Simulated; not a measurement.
BeCo

```xyz
2
Lattice="2.6060 0.0000 0.0000 0.0000 2.6060 0.0000 0.0000 0.0000 2.6060" Properties=species:S:1:pos:R:3 pbc="T T T"
Be    0.0000    0.0000    0.0000
Co    1.3030    1.3030    1.3030
```

Space group Pm-3m; computed pressure about −3 GPa in this cell; spin-polarised.

Level of theory: DFT, PBE, PAW with the program's default frozen-core files, scalar-relativistic.

### Predict the valence pseudo-density, electron localisation function and spin density between the atoms.

Be–Co (2.26 Å): ρ at the midpoint is about 0.37 e/Å³; the ELF is about 0.30 at the midpoint (no shared electron pair shows on this line).
The spin density sits on Co: +0.4 μB in one cell of 2 atoms: parallel moments, as they must be, since the calculation's own cell holds one magnetic site. The cell of the calculation (2 atoms) carries 0.3 μB of net spin moment.

### Does the calculation make it a metal, or give it a gap?

It is gapless in this calculation (a metal or semimetal).

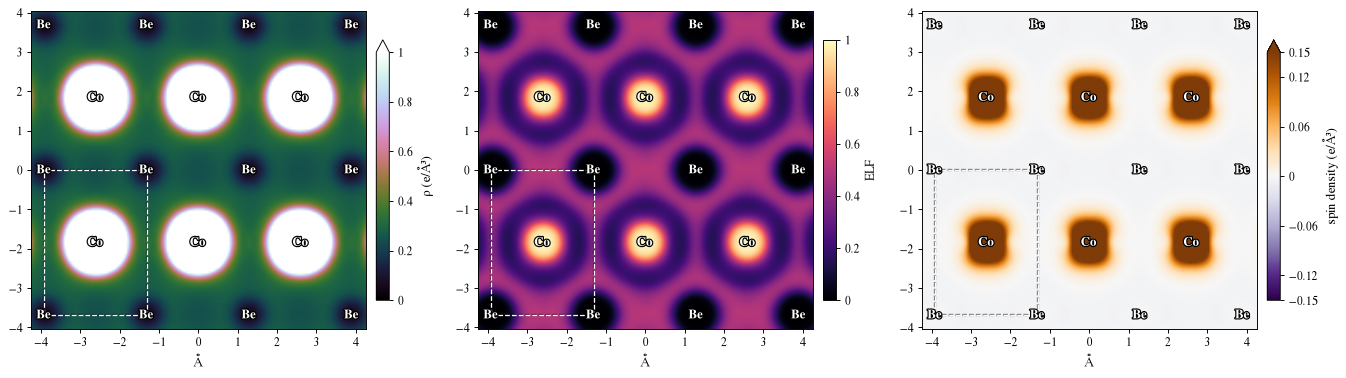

Computed valence pseudo-density, electron localisation function and spin density on the (011̄) plane of the conventional cell, in this order. 

Core electrons are frozen (PAW), and the valence fields are smoothed inside the atomic spheres.

Time and hardware: the run behind this (2 atoms in its input) took 3.9 s of wall time on 2 threads of Intel Xeon Platinum 8259CL (Skylake/Cascade Lake), with a peak memory of 0.34 GiB. The command was `dft run input.yaml --threads 2 --pin off --max-ram 5120MiB --backend cpu --events-out ev --progress --plain --runs-dir out`. The host was shared, and the program was a development build.
